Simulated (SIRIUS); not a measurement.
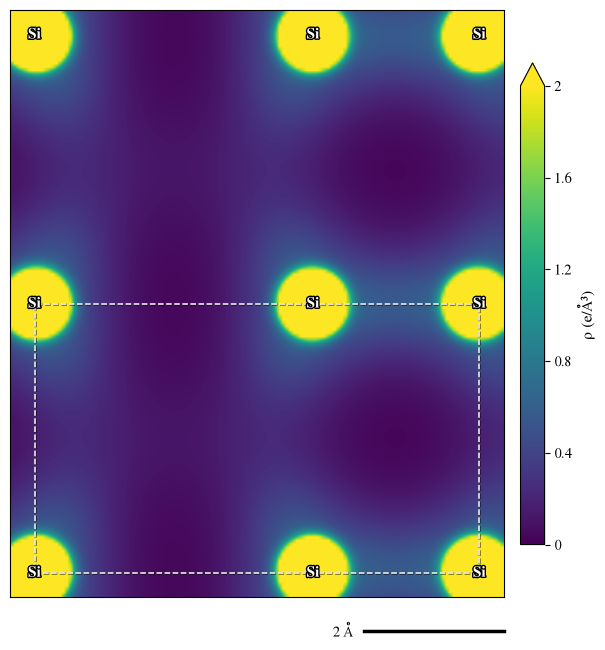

Figure. Si. Electron density on the (11̄0) plane of the conventional cell.

Space group P6₃/mmc; a structure from a database of computed crystals, not necessarily the ambient phase.

These are results of Kohn-Sham DFT of a periodic cell, PBE, all-electron FP-LAPW in SIRIUS, not measurements.

Q: What does the map show?

A:
- The section cuts through Si sites.
- Si–Si (2.37 Å): the density is about 0.56 e/Å³ at the midpoint.
- Between the atoms the lowest density in this plane is 0.04 e/Å³.

Q: Does the calculation make it a metal, or give it a gap?

A: It is gapped, with a Kohn–Sham gap of 0.42 eV on the k-point mesh, an upper bound to the gap of this method.

The PBE single point behind this (4 atoms in its input) took 2.1 min on one thread of Arm Neoverse V2. The host was shared with other jobs, which can slow a run.
